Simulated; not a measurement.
# Zr_Y (+1) in a 36-atom cell of YOF (R-3m), part 2 of 3

Wanted: the geometry of Zr_Y at charge +1 in YOF (R-3m), and the states that it brings. We take a cell of 36 host atoms with 1 Y taken out and 1 Zr put in.

Plane-wave PAW DFT, PBEsol and LDA; relaxation and single points of a defect supercell at fixed charge in a uniform background.

So far: The starting structure; Relaxation, PBEsol.

## (2) Relaxation, PBEsol (continued)

Level of this step: plane-wave PAW DFT, PBEsol; relaxation of all atoms of a defect supercell at fixed charge in a uniform background.

Relaxation path:

```csv
step,energy less that of the first step (eV),largest force component (eV/Å)
1,0.0000,2.1801
2,-0.9261,0.9311
3,-1.1919,0.3376
4,-1.2100,0.0896
5,-1.2144,0.0646
6,-1.2160,0.0443
7,-1.2173,0.0226
8,-1.2174,0.0046
```

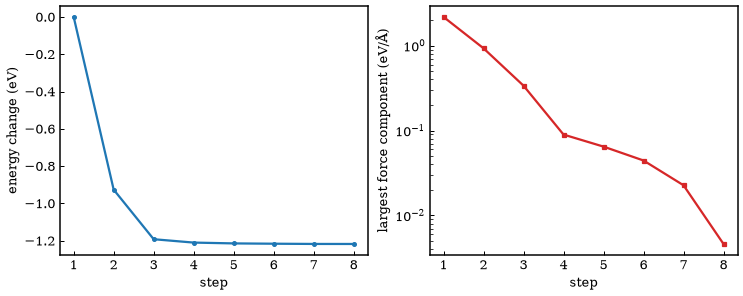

Energy and largest force along the relaxation.

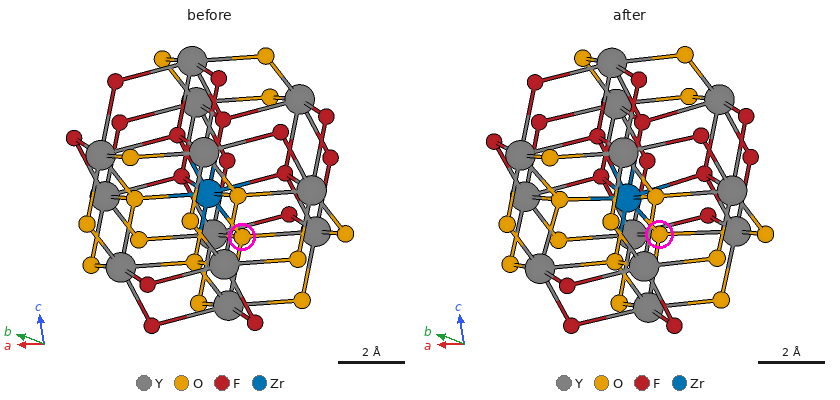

Before and after: the atoms that start within 5 Å of the centre. O22, which moves most, is ringed if it is among them.

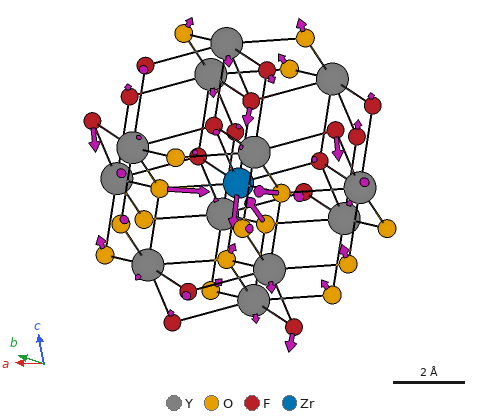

Displacements in the relaxation from the typed sites near the centre, exaggerated, the mean shift taken out; the longest in the cell stands for 0.17 Å.

The atoms that moved most (Å, from the sites as typed, ahead of the random displacement, the mean shift of all atoms taken out):

```csv
atom,dx,dy,dz,length
O22,-0.143,-0.079,0.038,0.168
O28,0.143,-0.070,0.021,0.161
O10,0.001,0.155,0.026,0.157
Zr25,0.001,-0.006,-0.132,0.132
F29,0.044,0.023,-0.080,0.094
F30,-0.005,-0.001,-0.075,0.075
F35,-0.038,-0.024,-0.034,0.056
O9,-0.036,-0.011,0.040,0.055
```

The relaxed structure:

```xyz
36
Lattice="-3.7742 6.5371 0.0000 -11.3226 0.0000 0.0000 -1.8871 1.0895 6.2730" Properties=species:S:1:pos:R:3 pbc="T T T"
Y    -1.8978    1.0984    1.4171
Y    -5.6664    3.2763    4.8731
O    -3.7692    2.1554    5.4456
O    -3.7740    2.1857    0.8539
F    -5.6796    3.2685    2.4446
F    -1.8779    1.0996    3.8362
Y    -5.6330    1.1201    1.4259
Y    -9.4292    3.2638    4.8223
O    -7.5837    2.1739    5.4612
O    -7.5465    2.3398    0.8734
F    -9.4153    3.2869    2.4347
F    -5.6745    1.0887    3.8422
Y    -9.4496    1.0986    1.4033
Y   -13.2071    3.2748    4.8801
O   -11.2860    2.1956    5.4323
O   -11.3276    2.1840    0.8548
F   -13.2115    3.2738    2.4514
F    -9.4235    1.0789    3.7930
Y    -3.7747    4.3542    1.4250
Y    -7.5337    6.5457    4.8320
O    -5.6913    5.4624    5.4500
O    -5.8034    5.3744    0.8855
F    -7.5615    6.5350    2.4505
F    -3.7790    4.3607    3.8585
Zr   -7.5472    4.3575    1.2699
Y   -11.3324    6.5498    4.8450
O    -9.4252    5.4447    5.4609
O    -9.2918    5.3835    0.8677
F   -11.2777    6.5661    2.3670
F    -7.5526    4.3626    3.7470
Y   -11.3248    4.3510    1.4111
Y   -15.1012    6.5392    4.8858
O   -13.1840    5.4738    5.4463
O   -13.2167    5.4505    0.8564
F   -15.1344    6.5189    2.4134
F   -11.3031    4.3985    3.8165
```

The largest force component ends at 0.0046 eV/Å, within the tolerance of 0.02 eV/Å. The energy fell by 1.22 eV, counted from the randomly displaced start.

Neighbours of Zr25 at the end:

```csv
atom,distance (Å)
O22,2.055
O10,2.056
O28,2.063
O27,2.082
F11,2.448
F5,2.460
F23,2.477
F30,2.477
```

## (3) Single point on the relaxed structure

This run also reports how far each state near the gap is spread.

Input file qp1.point/input.yaml:

```yaml
crystal:
  checkpoint: "../qp1.relax.run"
  host: checkpoint
total_charge: 1
basis:
  ecutwfc: 420
  xc_grid: 2
hamiltonian:
  xc: pbesol
kpoints:
  mp_grid: { grid: [1, 1, 1], shift: [0.25, 0.25, 0.25] }
scf:
  occupations: { method: fixed }
  max_iter: 100
output:
  forces: true
  eigenvalues: true
  charged_corrections:
    epsilon: [3.57, 3.57, 3.31]
    static_epsilon: [13.25, 13.25, 12.58]
    defect_position: [0.629214, 0.419476, 0.224714]
  eigenstates: { localisation: true }
  populations: true
  band_densities: [{ bands: [v1, v1] }, { bands: [c1, c1] }]
  write_density: true
  write_potential: true
  volumetric_format: npy
checkpoint:
  read: "../qp1.relax.run"
  write: "../qp1.point.run"
  compress: false
  write_wavefunctions: false
  write_every: 100000
```

Launch:

```
$ dft run input.yaml --threads 2 --pin off --max-ram 3768MiB --backend cpu --events-out ev --progress --plain --runs-dir out
```

Numbers of over 12 decimals in the logs are rounded to 6 here.

The program printed:

```text
[...]
crystal.checkpoint: the structure is that of <dir>, a `relax` run, at its step 8: its result, under pbesol at a charge of 1 e; 36 atoms read, 0 with a starting moment; crystal.structure_sha256 for this input is
[...]
Crystal: 36 atoms, lattice volume = 464.305 Å³
Basis set: ecut = 420 eV, 9063 PW (Γ), exchange–correlation on 108×160×90 points (8 copies of the dense FFT grid, shifted against one another)
Bands: 180, of which v1, the nominal top of the filled ones, is band 144 counted from 1 (143 counted from 0)
Symmetry: 1 space group operations
[...]
k-points: 1
[...]
Stability of the state it starts from, as read at its close in the unpolarized treatment: not read negative (Ritz values of 1 − χ₀K, real part plus size of imaginary part, from 1.1 to 1.6, by its mixing steps under no symmetry)
[...]
SCF iter   1: F=—  HF=-62297.747528 eV  |F-HF|=—  |Δ(HF+E_count)|=         —  Δρ=2.44e-6  dr2=2.28e-8  ethr=2.50e-11  ⟨swp⟩=3.0  Hψ=443  notcnv=0
[...]
SCF iter   2: F=-62297.747528 eV  HF=-62297.747528 eV  |F-HF|=3.97e-9  |Δ(HF+E_count)|=   3.83e-9  Δρ=1.25e-6  dr2=7.51e-9  ethr=7.90e-12  ⟨swp⟩=7.0  Hψ=912  notcnv=0
SCF 1 converged in 2 iterations: F = -62297.747528 eV  dr2 = 7.51e-9
[...]
SCF converged after 2 iterations
Free energy (F): -62297.747528 eV
[...]
Internal energy: -62297.747528 eV  (E = F + TS)
E sigma→0 (E₀):  -62297.747528 eV
Fermi energy:    8.224273 eV
[...]
--- Forces (eV/Å), atoms counted from 1 ---
  atom   1  Y     -0.00016540     0.00203981     0.00074923
  atom   2  Y      0.00038395    -0.00088521    -0.00069403
  [... 2 atoms left out ...]
  atom   5  F     -0.00079937     0.00052799     0.00125853
  [... 4 atoms left out ...]
  atom  10  O      0.00181672    -0.00105211    -0.00132322
  atom  11  F      0.00034932     0.00093488     0.00068913
  [... 10 atoms left out ...]
  atom  22  O      0.00132519    -0.00101270    -0.00104757
  atom  23  F     -0.00062877    -0.00116413    -0.00069247
  [... 1 atom left out ...]
  atom  25  Zr    -0.00191794     0.00190170     0.00147494
  atom  26  Y      0.00002571    -0.00214602    -0.00114682
  atom  27  O     -0.00136957     0.00072507     0.00459701
  atom  28  O      0.00187812    -0.00068068    -0.00186042
  [... 1 atom left out ...]
  atom  30  F      0.00011898    -0.00236385    -0.00189318
  [... 6 atoms left out ...]
  max |Σ_I F_I| component: 1.97e-5 eV/Å
[...]
F Makov-Payne    = n/a  (the rows are of the electrons' constant alone; dft place-levels tells what screens the charge)
[...]
--- Band table (eV) ---
[...]
--- Löwdin populations: 36 sites ---
  site symbol       q [e]
     0      Y      9.7937
     1      Y      9.7849
  [... 2 atoms left out ...]
     4      F      7.4466
  [... 4 atoms left out ...]
     9      O      6.6331
    10      F      7.4458
  [... 10 atoms left out ...]
    21      O      6.6325
    22      F      7.4439
  [... 1 atom left out ...]
    24     Zr     10.4771
    25      Y      9.7897
    26      O      6.6202
    27      O      6.6341
  [... 1 atom left out ...]
    29      F      7.4596
  [... 6 atoms left out ...]
  spilling = 0.003064 (of n_electrons = 288.000000)
--- Band densities, each state counted as filled ---
  window                                       electrons  max residual (eV)  cut levels
  bands: [v1, v1]                               2.000000             1.9e-9           0
  bands: [c1, c1]                               2.000000             3.9e-5           0
```

Run time: 7.1 s. Hardware: 2 threads of Arm Neoverse V2, shared host; peak memory 0.76 GiB; 14 s of CPU time.

From eigenstates.tsv, first k-point; energies on the run's zero. The participation number counts the atoms that a state is spread over, of 36; bands count from 0.

```csv
spin,band,energy (eV),occupation,participation,largest share on,share
both,138,7.933,2.00,13.8,O9,0.12
both,139,7.972,2.00,12.7,O21,0.16
both,140,8.003,2.00,12.9,O21,0.14
both,141,8.025,2.00,9.1,O3,0.21
both,142,8.087,2.00,9.1,O34,0.22
both,143,8.224,2.00,10.7,O34,0.16
both,144,13.163,0.00,5.0,Zr25,0.43
both,145,13.266,0.00,2.8,Zr25,0.58
both,146,13.636,0.00,17.7,Zr25,0.18
both,147,13.857,0.00,25.6,Y7,0.07
both,148,13.942,0.00,23.0,Y2,0.08
```

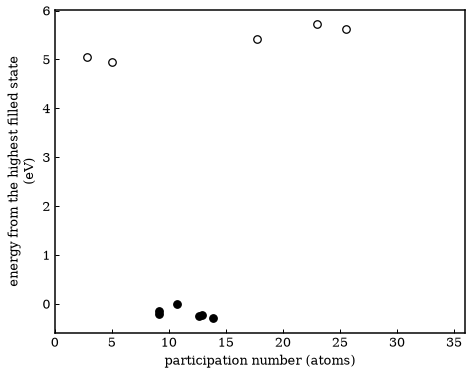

States next to the filling edge at the first k-point: energy against spread. Filled marks are occupied, open marks empty.

Under PBEsol at one point at (¼, ¼, ¼), the highest filled state is spread over 11 of 36 atoms, and the lowest empty one, 4.94 eV above it, is spread over 5 of 36 atoms.

Löwdin populations of the atoms near the centre, and their excess over far atoms of the same element, which can also hold differences between inequivalent host sites (the log counts sites from 0):

```csv
atom,distance from the centre (Å),electrons,excess
Zr25,0.13,10.477,-
O22,2.08,6.632,-0.010
O10,2.09,6.633,-0.009
O28,2.09,6.634,-0.008
O27,2.22,6.620,-0.022
F30,2.34,7.460,0.025
F11,2.39,7.446,0.012
F5,2.40,7.447,0.012
```

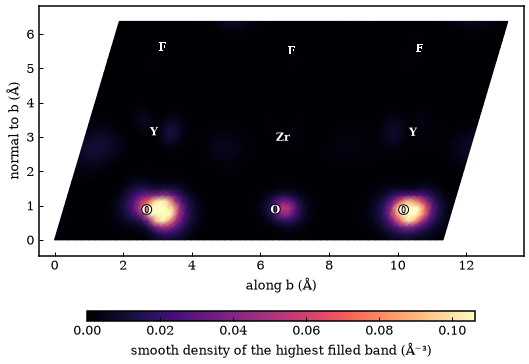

Smooth density of the highest filled band in the bc plane at fractional x = 0.629, through the centre, with atoms of Y and O and F and Zr within 0.45 Å of it.

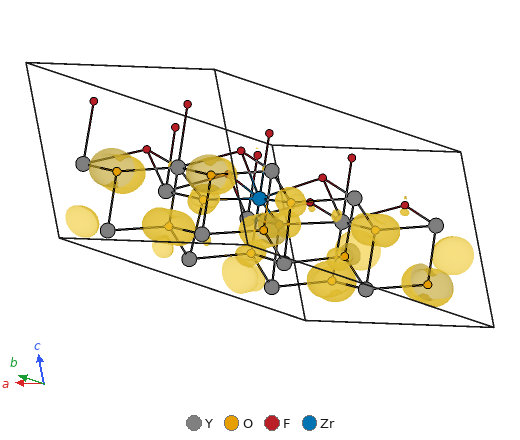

Surface of smooth density of the highest filled band = 0.017 Å⁻³, which holds about 70 % of the integral of its size.

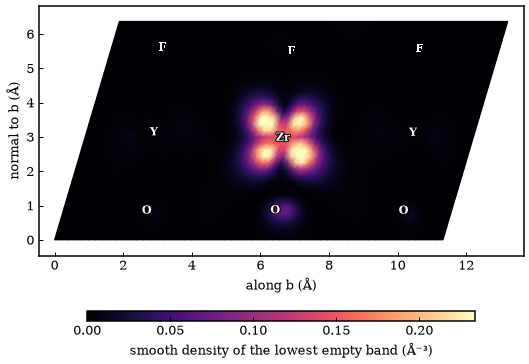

Smooth density of the lowest empty band in the bc plane at fractional x = 0.629, through the centre, with atoms of Y and O and F and Zr within 0.45 Å of it.

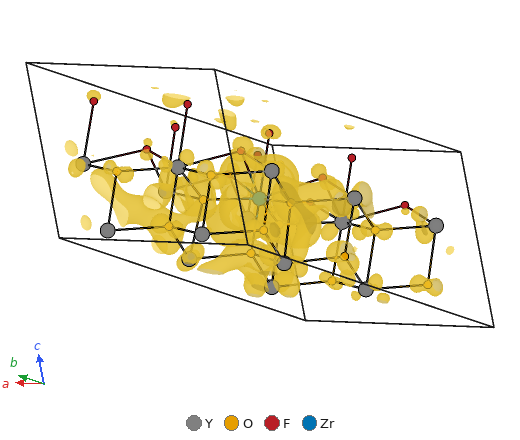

Surface of smooth density of the lowest empty band = 0.0072 Å⁻³, which holds about 70 % of the integral of its size.

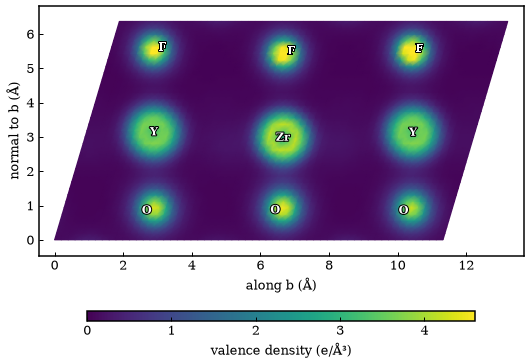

Valence density in the bc plane at fractional x = 0.629, through the centre, with atoms of Y and O and F and Zr within 0.45 Å of it. It is the smooth field of the valence electrons, not physical close to the nuclei.

## (4) Single point, LDA

LDA on the same structure is run to see how far the result rests on the functional, though not on the errors that semilocal functionals share.

Input file qp1.lda/input.yaml:

```yaml
crystal:
  checkpoint: "../qp1.relax.run"
  host: checkpoint
total_charge: 1
basis:
  ecutwfc: 420
  xc_grid: 2
hamiltonian:
  xc: lda
kpoints:
  mp_grid: { grid: [1, 1, 1], shift: [0.25, 0.25, 0.25] }
scf:
  occupations: { method: fermi_dirac, width: 0.01 }
  max_iter: 100
output:
  forces: true
  eigenvalues: true
  charged_corrections:
    epsilon: [3.57, 3.57, 3.31]
    static_epsilon: [13.25, 13.25, 12.58]
    defect_position: [0.629214, 0.419476, 0.224714]
checkpoint:
  write: "../qp1.lda.run"
  compress: false
  write_wavefunctions: false
  write_every: 100000
```

The program printed:

```text
[...]
Crystal: 36 atoms, lattice volume = 464.305 Å³
Basis set: ecut = 420 eV, 9063 PW (Γ), exchange–correlation on 108×160×90 points (8 copies of the dense FFT grid, shifted against one another)
Bands: 180, of which v1, the nominal top of the filled ones, is band 144 counted from 1 (143 counted from 0)
Symmetry: 1 space group operations
[...]
k-points: 1
[...]
SCF iter   1: F=—  HF=-61557.325360 eV  |F-HF|=—  |Δ(HF+E_count)|=         —  Δρ=1.33e-2  dr2=7.47e-1  ethr=1.77e-3  ⟨swp⟩=5.0  Hψ=666  notcnv=0  defer=22
[...]
SCF iter   3: F=—  HF=-61557.132252 eV  |F-HF|=—  |Δ(HF+E_count)|=   1.33e-2  Δρ=2.07e-3  dr2=9.62e-3  ethr=1.54e-5  ⟨swp⟩=2.0  Hψ=240  notcnv=0  defer=16
[...]
Internal energy: -61557.129297 eV  (E = F + TS)
E sigma→0 (E₀):  -61557.129297 eV
Fermi energy:    10.419602 eV
[...]
--- Forces (eV/Å), atoms counted from 1 ---
  atom   1  Y      0.00201641     0.00991762     0.03918106
  atom   2  Y      0.00957747    -0.00110582    -0.03459895
  [... 2 atoms left out ...]
  atom   5  F     -0.00354909    -0.00419301    -0.01616742
  [... 4 atoms left out ...]
  atom  10  O      0.00239368     0.05033471    -0.00920596
  atom  11  F      0.00432810     0.00269855    -0.00744780
  [... 10 atoms left out ...]
  atom  22  O     -0.04180561    -0.02604565    -0.01030773
  atom  23  F     -0.00300186    -0.00010000    -0.00866141
  [... 1 atom left out ...]
  atom  25  Zr    -0.00251202     0.00089121    -0.00904604
  atom  26  Y     -0.00232681    -0.00441681    -0.03794121
  atom  27  O     -0.00199242     0.00059017     0.06939891
  atom  28  O      0.04506354    -0.02690096    -0.01392753
  [... 1 atom left out ...]
  atom  30  F     -0.00329740    -0.00173600     0.00184979
  [... 6 atoms left out ...]
  max |Σ_I F_I| component: 4.13e-5 eV/Å
[...]
--- Band table (eV) ---
[...]
[key lines of the parts left out:]
SCF converged after 9 iterations
Free energy (F): -61557.129297 eV
```

Elapsed: 9.7 s, on 2 threads; peak memory 0.76 GiB; 19 s of CPU time.

Reading the cycles: dr2 is the Hartree energy of the density residual (eV), the measure of convergence; HF is the Harris–Foulkes estimate of the energy, which meets the free energy F at convergence.

Under LDA at one point at (¼, ¼, ¼) the largest force component on this structure is 0.07 eV/Å. Filled and empty levels lie 4.89 eV apart, against 4.94 eV under PBEsol at the same k-points.

(Part 2 of 3 ends here.)

[Logs are printed without paths, hosts, clocks, repeated set-up lines and the standing remarks that a program may print on its own settings, such as how far it seeks lower states.]

[Hosts, paths, dates, database ids (printed as entryN), source tags and the programs' standing remarks are cut or masked in the printed files.]

[A defect's name tells the site on which it was built; relaxed atoms can leave that site.]

[For some hosts the program warned that the k-mesh of the response run may be too coarse for force constants and the static dielectric constant; such warnings are not shown here.]
